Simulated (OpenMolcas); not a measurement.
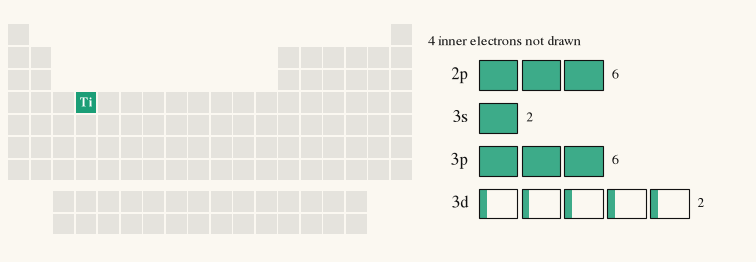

Figure 1. Left, the place of titanium in the periodic table; right, the outer shells of the leading configuration of the lowest level: a box for each of the 2l + 1 orbitals, shaded by the share of the shell that is filled, with the electron count at the right.

Multiconfigurational calculation for Ti²⁺

- system: Ti²⁺, among 6 point charges of −1 e at 2.13 Å, octahedron (Oh), whose field is part of the energies.
- method: state-averaged CASSCF, active space 2 electrons in the shell 3d, basis ANO-RCC-VDZP, DKH2 scalar Hamiltonian, spin-orbit coupling by RASSI with atomic mean-field integrals (OpenMolcas)

### The input
```
&GATEWAY
Coord
1

Ti 0.0 0.0 0.0
Basis=ANO-RCC-VDZP
Group=XYZ
NoMove
AngMom=0.0 0.0 0.0
AMFI
XField
3 Angstrom 0
2.130000 0.000000 0.000000 -1.000000
0.000000 2.130000 0.000000 -1.000000
0.000000 0.000000 2.130000 -1.000000
&SEWARD
&RASSCF
FileOrb=start.orb
Symmetry=1
Spin=3
nActEl=2 0 0
Inactive=3 6
Ras2=5 0
CIRoot=10 10 1
SDav=10
CIMx=300
Iter=120 100
PrWF=0.3
OrbListing=Nothing
MaxOrb=0
>>> COPY $Project.JobIph JOB001
&RASSCF
FileOrb=start.orb
Symmetry=1
Spin=1
nActEl=2 0 0
Inactive=3 6
Ras2=5 0
CIRoot=15 15 1
SDav=15
CIMx=300
Iter=120 100
PrWF=0.3
OrbListing=Nothing
MaxOrb=0
>>> COPY $Project.JobIph JOB002
&RASSI
NrOfJobIphs=2 10 15
1 2 3 4 5 6 7 8 9 10
1 2 3 4 5 6 7 8 9 10 11 12 13 14 15
IphNames
JOB001
JOB002
EJob
SpinOrbit
DIPRint=1.0
SOCoupling=1000.0
Subsets=2
Property=9
'ANGMOM' 1 'ANGMOM' 2 'ANGMOM' 3 'MLTPL  1' 1 'MLTPL  1' 2 'MLTPL  1' 3
'AMFI' 1 'AMFI' 2 'AMFI' 3
SOProperty=3
'ANGMOM' 1 'ANGMOM' 2 'ANGMOM' 3
```

The file start.orb holds starting orbitals from an earlier step. A driver script formed the levels outside the program, from RASSI's spin-orbit matrix and the active-space energies, averaged over the components of each term or state.

Run as:
```bash
OMP_NUM_THREADS=1 MOLCAS_MEM=1689 MOLCAS_PROJECT=a pymolcas a.inp > a.log  # once for each step of the input, in one work folder
```

### Output (extracts)
```
--- SEWARD ---
Basis set label: TI.ANO-RCC...5S4P2D1F.

      Electronic valence basis set:
      ------------------
      Associated Effective Charge  22.000000 au
      Associated Actual Charge     22.000000 au
      Nuclear Model: Point charge

      Shell  nPrim  nBasis  Cartesian Spherical Contaminant
         s      21       5        X
         p      15       4        X
         d      10       2                 X
         f       6       1                 X
                  Relativistic Douglas-Kroll-Hess integrals:
                    - DKH order of Hamiltonian: 2
                    - DKH order of Properties : 0
                  Atomic mean-field integrals
--- RASSCF ---
Wave function specifications:
      -----------------------------

      Number of closed shell electrons          18
      Number of electrons in active shells       2
      Max number of holes in RAS1 space          0
      Max nr of electrons in RAS3 space          0
      Number of inactive orbitals                9
      Number of active orbitals                  5
      Number of secondary orbitals              20
      Spin quantum number                      1.0
      State symmetry                             1
Orbital specifications:
      -----------------------

      Symmetry species                           1   2
                                                ag  au
      Frozen orbitals                            0   0
      Inactive orbitals                          3   6
      Active orbitals                            5   0
      RAS1 orbitals                              0   0
      RAS2 orbitals                              5   0
      RAS3 orbitals                              0   0
      Secondary orbitals                         7  13
      Deleted orbitals                           0   0
      Number of basis functions                 15  19
      Number of CSFs                            10
      Number of root(s) required                10
      Iter CI   SX   CI       RASSCF       Energy    max ROT     max BLB   max BLB  Level Ln srch  Step   QN
          iter iter root      energy       change     param      element    value   shift minimum  type update
 Nr of preliminary CI iterations:   1
        1   1    5    0  -855.01007118    0.00E+00  -8.19E-02    5  11 2 -5.13E-02*  0.53   0.00    SX    NO
        2   1    5    0  -855.02259229   -1.25E-02* -1.86E-02    6  12 2  3.25E-02*  0.58   0.00    SX    NO
        3   1    5    0  -855.02366346   -1.07E-03*  9.64E-03    4  10 2  5.86E-03*  0.58   0.00    SX    NO
        4   1    5    0  -855.02383071   -1.67E-04* -3.78E-03    4  10 2  3.08E-03*  0.58   0.00    SX    NO
        5   1    4    0  -855.02385992   -2.92E-05*  2.73E-03    4  10 2  1.14E-03*  0.58   1.73    LS   YES
        6   1    4    0  -855.02386622   -6.30E-06* -1.30E-04    6  12 2 -2.60E-04*  0.59   1.01    QN   YES
        7   1    4    0  -855.02386632   -9.33E-08* -4.91E-05    6   9 2 -9.36E-05   0.59   1.29    QN   YES
        8   1    3    0  -855.02386633   -1.17E-08*  9.04E-06    6  12 2  1.05E-05   0.59   1.07    QN   YES
        9   1    3    0  -855.02386633   -2.39E-10   4.50E-06    6  12 2  3.43E-06   0.59   1.39    QN   YES
      Convergence after  9 iterations
       10   1    3    0  -855.02386633   -3.57E-11   4.50E-06    5   8 2  7.11E-07   0.59   1.39    QN   YES
      Natural orbitals and occupation numbers for root  1
      sym 1:   0.110405   0.889595   0.000000   0.889595   0.110405
      Natural orbitals and occupation numbers for root  2
      sym 1:   0.915981   0.084019   0.084019   0.915981   0.000000
      Natural orbitals and occupation numbers for root  3
      sym 1:   0.914798   0.914798  -0.000000   0.085202   0.085202
::    RASSCF root number  1 Total energy:   -855.05560007
::    RASSCF root number  2 Total energy:   -855.05560007
::    RASSCF root number  3 Total energy:   -855.05560007
::    RASSCF root number  4 Total energy:   -855.03759315
::    RASSCF root number  5 Total energy:   -855.03759315
::    RASSCF root number  6 Total energy:   -855.03759315
::    RASSCF root number  7 Total energy:   -855.01533022
::    RASSCF root number  8 Total energy:   -854.98125114
::    RASSCF root number  9 Total energy:   -854.98125114
::    RASSCF root number 10 Total energy:   -854.98125114
--- RASSCF ---
Wave function specifications:
      -----------------------------

      Number of closed shell electrons          18
      Number of electrons in active shells       2
      Max number of holes in RAS1 space          0
      Max nr of electrons in RAS3 space          0
      Number of inactive orbitals                9
      Number of active orbitals                  5
      Number of secondary orbitals              20
      Spin quantum number                      0.0
      State symmetry                             1
Orbital specifications:
      -----------------------

      Symmetry species                           1   2
                                                ag  au
      Frozen orbitals                            0   0
      Inactive orbitals                          3   6
      Active orbitals                            5   0
      RAS1 orbitals                              0   0
      RAS2 orbitals                              5   0
      RAS3 orbitals                              0   0
      Secondary orbitals                         7  13
      Deleted orbitals                           0   0
      Number of basis functions                 15  19
      Number of CSFs                            15
      Number of root(s) required                15
      Iter CI   SX   CI       RASSCF       Energy    max ROT     max BLB   max BLB  Level Ln srch  Step   QN
          iter iter root      energy       change     param      element    value   shift minimum  type update
 Nr of preliminary CI iterations:   1
        1   1    3    0  -854.96638332    0.00E+00   1.55E-02    6  13 1 -7.38E-03*  0.58   0.00    SX    NO
        2   1    5    0  -854.96712335   -7.40E-04*  4.26E-03    4  12 2 -7.96E-03*  0.57   0.00    SX    NO
        3   1    4    0  -854.96723499   -1.12E-04*  2.16E-03    4  12 2 -2.34E-03*  0.57   0.00    SX    NO
        4   1    4    0  -854.96725572   -2.07E-05* -9.20E-04    4  12 2 -1.09E-03*  0.57   0.00    SX    NO
        5   1    4    0  -854.96725968   -3.96E-06*  7.15E-04    4  12 2 -4.44E-04*  0.57   1.78    LS   YES
        6   1    3    0  -854.96726062   -9.40E-07* -2.14E-05    4  12 2  5.55E-05   0.57   1.00    QN   YES
        7   1    3    0  -854.96726062   -3.47E-09   1.44E-05    4   9 2  1.40E-05   0.57   1.35    QN   YES
      Convergence after  7 iterations
        8   1    3    0  -854.96726062   -4.17E-10   1.44E-05    3   9 1 -8.66E-07   0.57   1.35    QN   YES
      Natural orbitals and occupation numbers for root  1
      sym 1:   0.569122   1.033703   0.008264   0.051735   0.337177
      Natural orbitals and occupation numbers for root  2
      sym 1:   1.013306   0.623269   0.005543   0.063144   0.294737
      Natural orbitals and occupation numbers for root  3
      sym 1:   0.955930   0.095646   0.001812   0.708813   0.237798
::    RASSCF root number  1 Total energy:   -855.00277830
::    RASSCF root number  2 Total energy:   -855.00277830
::    RASSCF root number  3 Total energy:   -855.00277830
::    RASSCF root number  4 Total energy:   -854.99988533
::    RASSCF root number  5 Total energy:   -854.99988533
::    RASSCF root number  6 Total energy:   -854.97001791
::    RASSCF root number  7 Total energy:   -854.97001791
::    RASSCF root number  8 Total energy:   -854.97001791
::    RASSCF root number  9 Total energy:   -854.96177971
::    RASSCF root number 10 Total energy:   -854.96112800
::    RASSCF root number 11 Total energy:   -854.96112800
::    RASSCF root number 12 Total energy:   -854.96112800
::    RASSCF root number 13 Total energy:   -854.94817816
::    RASSCF root number 14 Total energy:   -854.94817816
::    RASSCF root number 15 Total energy:   -854.84922999
--- RASSI ---
SPIN-FREE ENERGIES:
  (Shifted by EMIN (a.u.) =       -855.0556000683)

 SF State       Relative EMIN(au)   Rel lowest level(eV)    D:o, cm**(-1)      L_eff

     1             0.0000000000        0.0000000000              0.0000         3.0
     2             0.0000000000        0.0000000000              0.0000         3.0
     3             0.0000000000        0.0000000000              0.0000         3.0
     4             0.0180069173        0.4899931826           3952.0615         3.0
     5             0.0180069173        0.4899931826           3952.0615         3.0
     6             0.0180069173        0.4899931826           3952.0615         3.0
     7             0.0402698526        1.0957985124           8838.2110         3.0
    11             0.0528217661        1.4373534797          11593.0376         2.4
    12             0.0528217661        1.4373534797          11593.0376         2.4
    13             0.0528217661        1.4373534797          11593.0376         2.4
    14             0.0557147348        1.5160751682          12227.9709         2.7
    15             0.0557147348        1.5160751682          12227.9709         2.7
    10             0.0743489294        2.0231374358          16317.7039         1.0
     8             0.0743489294        2.0231374358          16317.7039         1.0
     9             0.0743489294        2.0231374358          16317.7039         1.0
    16             0.0855821607        2.3288092301          18783.1132         3.8
    17             0.0855821607        2.3288092301          18783.1132         3.8
    18             0.0855821607        2.3288092301          18783.1132         3.8
    19             0.0938203541        2.5529818944          20591.1876         3.9
    20             0.0944720646        2.5707158402          20734.2216         4.0
    21             0.0944720646        2.5707158402          20734.2216         4.0
    22             0.0944720646        2.5707158402          20734.2216         4.0
    23             0.1074219117        2.9230991315          23576.3845         3.5
    24             0.1074219117        2.9230991315          23576.3845         3.5
    25             0.2063700767        5.6156158653          45292.9965         0.7
     Dipole printing threshold changed to   1.00000000E+00
Eigenvalues of complex Hamiltonian:
   -----------------------------------
  (Shifted by EMIN (a.u.) =       -855.0556000683)

 SO State       Relative EMIN(au)   Rel lowest level(eV)    D:o, cm**(-1)     J-value

     1            -0.0004662456        0.0000000000              0.0000         2.1
     2            -0.0004662456        0.0000000000              0.0000         2.2
     3            -0.0004316403        0.0009416601              7.5950         2.3
     4            -0.0004316403        0.0009416601              7.5950         2.1
     5            -0.0004316403        0.0009416601              7.5950         2.3
     6             0.0003902517        0.0233064795            187.9794         2.3
     7             0.0003902517        0.0233064795            187.9794         3.1
     8             0.0003902517        0.0233064795            187.9794         3.1
     9             0.0008148531        0.0348604735            281.1687         3.2
    10             0.0177334573        0.4952391472           3994.3731         2.4
    11             0.0178429358        0.4982182066           4018.4008         2.4
    12             0.0178429358        0.4982182066           4018.4008         2.5
    13             0.0178429358        0.4982182066           4018.4008         2.4
    14             0.0181590489        0.5068200843           4087.7797         2.8
    15             0.0181590489        0.5068200843           4087.7797         2.8
    16             0.0181590489        0.5068200843           4087.7797         2.5
    17             0.0181865730        0.5075690531           4093.8205         2.9
    18             0.0181865730        0.5075690531           4093.8205         2.6
    19             0.0402895365        1.1090213289           8944.8603         2.6
    20             0.0402895365        1.1090213289           8944.8603         2.8
    21             0.0402895365        1.1090213289           8944.8603         2.6
    22             0.0528217482        1.4500401834          11695.3628         1.9
    23             0.0528217482        1.4500401834          11695.3628         1.8
    24             0.0528217482        1.4500401834          11695.3628         1.9
    25             0.0556916645        1.5281345824          12325.2366         2.1
    26             0.0556916645        1.5281345824          12325.2366         2.2
    27             0.0737875209        2.0205479222          16296.8180         0.2
    28             0.0740764167        2.0284091753          16360.2233         0.7
    29             0.0740764167        2.0284091753          16360.2233         0.7
    30             0.0740764167        2.0284091753          16360.2233         1.0
    31             0.0746377531        2.0436839187          16483.4224         1.8
    32             0.0746377531        2.0436839187          16483.4224         1.8
    33             0.0746377531        2.0436839187          16483.4224         1.0
    34             0.0746471764        2.0439403400          16485.4906         2.0
    35             0.0746471764        2.0439403400          16485.4906         1.0
    36             0.0855958328        2.3418684565          18888.4429         2.9
    37             0.0855958328        2.3418684565          18888.4429         2.8
    38             0.0855958328        2.3418684565          18888.4429         3.2
    39             0.0938268093        2.5658447386          20694.9335         3.1
    40             0.0944756541        2.5835007039          20837.3384         1.6
    41             0.0944756541        2.5835007039          20837.3384         3.8
Weights of the five most important spin-orbit-free states for each spin-orbit state.

 SO State  Total energy (au)           Spin-free states, spin, and weights
 -------------------------------------------------------------------------------------------------------
    1        -0.000466       3 1.0  0.5757    2 1.0  0.2685    1 1.0  0.1530    6 1.0  0.0013    5 1.0  0.0009
    2        -0.000466       1 1.0  0.5118    2 1.0  0.3963    3 1.0  0.0891    4 1.0  0.0014    5 1.0  0.0008
    3        -0.000432       1 1.0  0.4884    3 1.0  0.3814    2 1.0  0.1292    6 1.0  0.0005    4 1.0  0.0004
    4        -0.000432       2 1.0  0.4967    3 1.0  0.4927    1 1.0  0.0096    5 1.0  0.0005    4 1.0  0.0004
    5        -0.000432       1 1.0  0.5009    2 1.0  0.3731    3 1.0  0.1249    6 1.0  0.0004    5 1.0  0.0004
    6         0.000390       3 1.0  0.4914    2 1.0  0.4856    1 1.0  0.0220    4 1.0  0.0005    5 1.0  0.0005
    7         0.000390       3 1.0  0.4983    1 1.0  0.4863    2 1.0  0.0144    4 1.0  0.0005    6 1.0  0.0005
    8         0.000390       2 1.0  0.4990    1 1.0  0.4907    3 1.0  0.0093    6 1.0  0.0005    5 1.0  0.0005
    9         0.000815       2 1.0  0.3333    1 1.0  0.3333    3 1.0  0.3333   19 0.0  0.0000   10 1.0  0.0000
   10         0.017733       5 1.0  0.3333    4 1.0  0.3333    6 1.0  0.3333    7 1.0  0.0000    1 1.0  0.0000
   11         0.017843       6 1.0  0.4975    5 1.0  0.4950    4 1.0  0.0048    7 1.0  0.0013    1 1.0  0.0005
   12         0.017843       5 1.0  0.4981    4 1.0  0.4975    6 1.0  0.0018    7 1.0  0.0013    3 1.0  0.0005
```

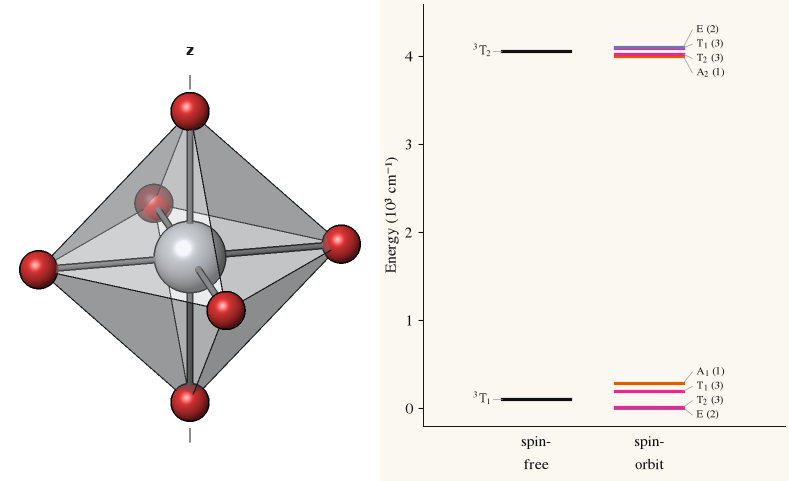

Figure 2. Ti²⁺ (3d²) among 6 point charges of −1 e at 2.13 Å, arranged as: octahedron (Oh), with its levels. Labels give the representation in O, Td, D4 or D3 as the site allows (double group for half-integer spin) where it could be assigned and, in brackets, the degeneracy; spin-free states, where drawn, share the zero of the spin-orbit levels. The ground level is E, doubly degenerate, 100 % from states of spin multiplicity 3. Its principal g values are all close to zero. The next level lies at 7.6 cm⁻¹ (T₂). The lowest spin-free state is ³T₁, from the free-ion F term; of the same spin there follows at 3,950 cm⁻¹ (³T₂) above it.

### Results in brief

- outcome: converged
- energy of the lowest spin-free term: −855.05560 hartree
- energy of the lowest spin-orbit level: −855.05607 hartree
- largest spread among components of a term: 0.0 cm⁻¹
- hardware: 1 thread of Intel Xeon (Sapphire Rapids), 16 GiB of memory available, shared host
- wall time: 6.4 s

### Remarks

Without dynamic correlation the splittings between terms come out too large, often by 20 to 50 %. To bear in mind: point charges lack covalency, field too small at true ligand charges.
